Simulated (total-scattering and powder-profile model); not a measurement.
# A simulated diffractometer scan of CaAl₂Si₂H₄O₁₀

Lawsonite (CaAl₂Si₂H₄O₁₀), orthorhombic, space group Pnma (No. 62); a = 13.111 Å, b = 5.851 Å and c = 8.777 Å. The scan is simulated, not measured: kinematic lines for Cu Kα₁ and Kα₂ radiation, an instrument's peak width, a background and counting noise; each point is the mean of two steps.

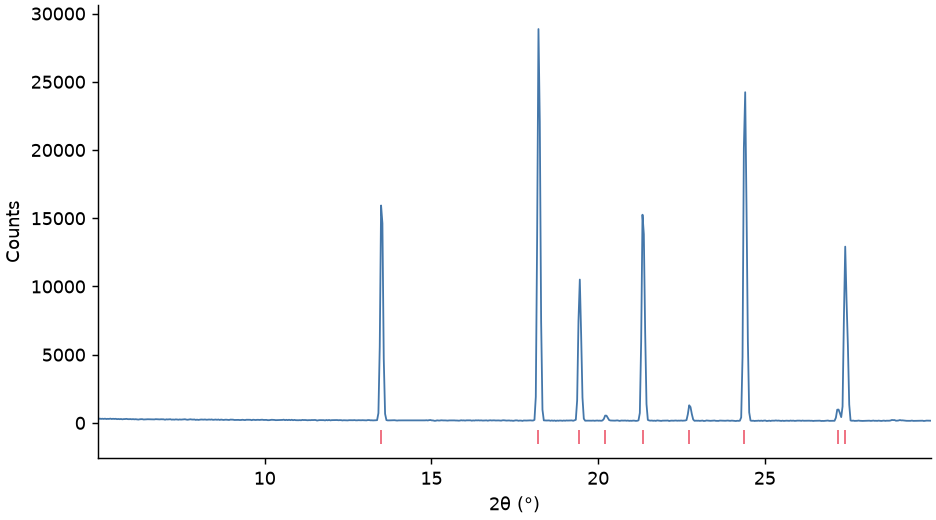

The ticks mark the lines that reach 0.4 % of the strongest; all eight that reach 3 % of the strongest form maxima of their own. The highest peak, at 18.22°, is (011) with d = 4.869 Å. Kα₂ sets a second peak of half the height beside each line, 0.07° higher for (311) at 27.4°, where a line is 0.07° wide.
